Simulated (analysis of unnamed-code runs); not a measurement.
# Charge states of Zn_Al in Al₂O₃

Zn on an Al site (Zn_Al) in Al₂O₃ (R3̄c), in a supercell of 80 atoms, by PBEsol in Quantum ESPRESSO. Formation energies are given with chemical potentials of the pure elements. For Al that is the Al-rich limit. Other conditions shift all charge states alike, by an amount that depends on the compounds of Zn too. Each straight piece belongs to one charge state, whose charge is the slope; dots mark the transition levels.

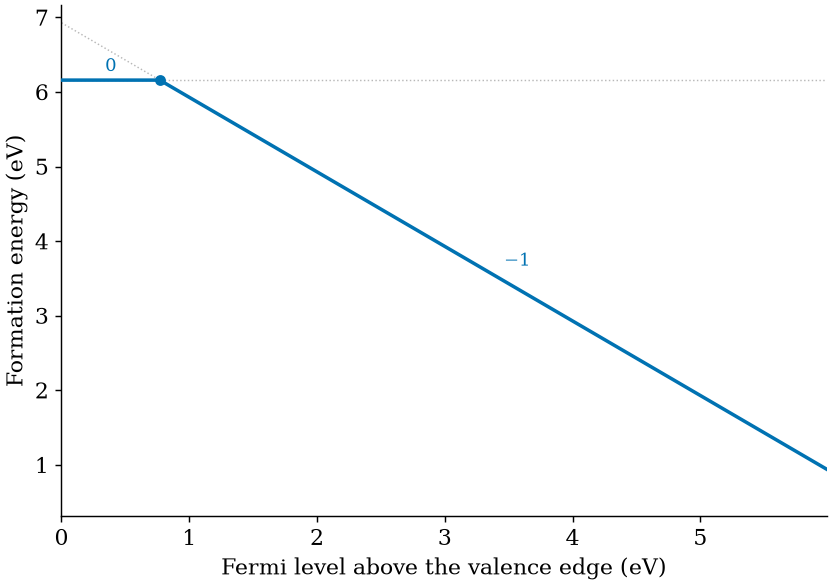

**Which charge state is the lowest with the Fermi level 1.2 eV above the valence edge, and what does the defect cost there?** −1, at 5.73 eV.

**Where is the level ε(0/−1)?** 0.77 eV above the valence edge, which is 5.22 eV below the conduction edge.

**Does it act as a donor or an acceptor when the Fermi level is in the middle of the gap?** As an acceptor: it is negatively charged.

Charge states from 0 to −1 were run. The corrections for finite cell size reach 0.13 eV. The gap of 5.99 eV is that of PBEsol, which is as a rule too small; with a hybrid functional levels can move by an eV or more too. Zn is taken from the pure element. If one of its compounds is more stable under these conditions, the defect costs more, by the same amount in every charge state.

Values given without a source come from calculations.

Measured cost of this study's runs, whether or not they are used above (Quantum ESPRESSO's pw.x and pp.x, relaxation of atoms and post-processing, Al31ZnO48, 80 atoms), all on 4 MPI ranks of Arm Neoverse V2, shared host:

| level | charge | cutoff | wall time |
| --- | --- | --- | --- |
| PBEsol | -1 | 367.4 eV | 6.4 min |
| PBEsol, spin-polarised | 0 | 367.4 eV | 11 min |
| PBEsol | -1 | 544.2 eV | 2.9 min |
| PBEsol, spin-polarised | 0 | 544.2 eV | 14 min |
